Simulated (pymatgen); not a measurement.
# Site occupancy in a powder pattern: Rh for Ir in IrW

IrW, orthorhombic, space group Pmma (No. 51), a = 4.452 Å, b = 2.760 Å and c = 4.811 Å. Kinematic patterns for neutrons of 1.5402 Å, with 50 % of the Ir atoms replaced at random by Rh. Each pattern is scaled to its strongest line.

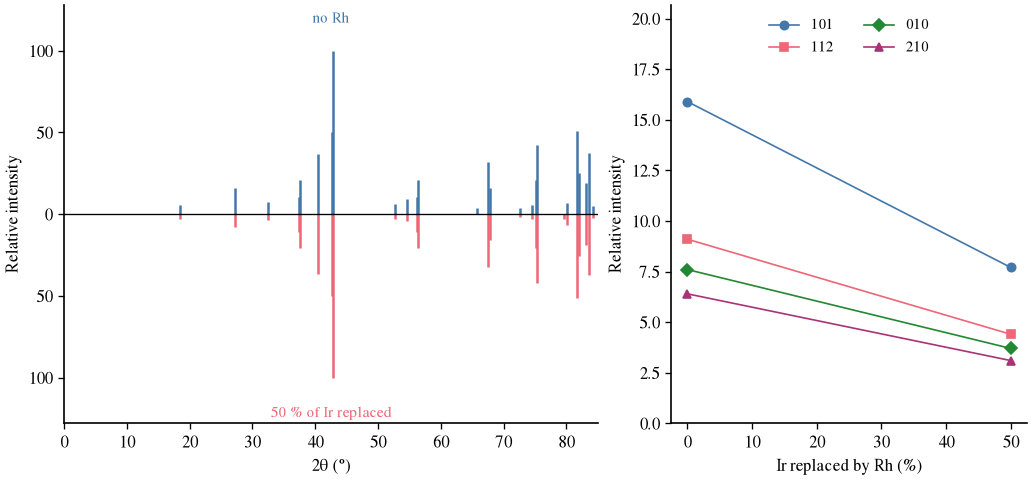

(101) at 27.26° changes most, from 16 % of the strongest line to 8 %. The cell was kept fixed, so the lines stay where they are; in a real solid solution the lattice constants would change too and shift them.

Values given without a source come from calculations.

Measured cost of the runs behind these results (pymatgen, neutron powder pattern, IrW): 2 runs, 1.4 s each, on 1 thread of Arm Neoverse V1, shared host.
